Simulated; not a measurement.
# Relaxation around Li on the Si site in SiO₂

Li on the Si site in SiO₂, a crystal with space group P3₁21: charge state −1, in a supercell of 72 atoms whose total spin moment was set to 2 μB. The atoms were relaxed with r²SCAN.

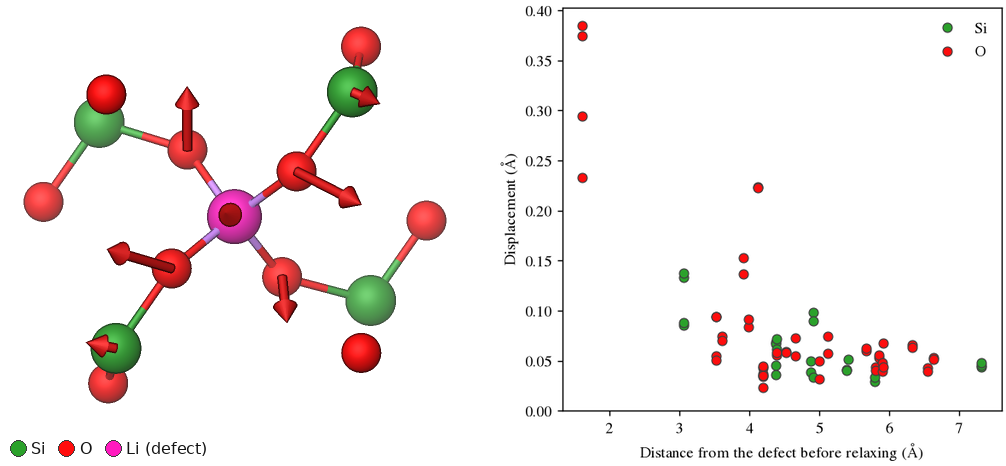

Left: the surroundings of the defect before relaxing, with arrows 4 times as long as the displacements. Right: how far each other atom moves.

The nearest neighbours of the Li atom are four O. Their distance from it grows from 1.61 to 1.80 Å on average. Most of their motion is sideways. Li itself leaves the site's centre by 0.16 Å. The largest displacement of another atom is 0.38 Å; beyond 4.9 Å, half the shortest distance between a defect and its periodic image, no atom moves by more than 0.09 Å.

Cost of the run (relaxation of atoms, r2SCAN, spin-polarised, LiSi23O48, 72 atoms, charge -1, k-mesh 1×1×1, cutoff 500 eV): 8.7 min of wall time on 4 threads of Arm Neoverse V1, shared host.
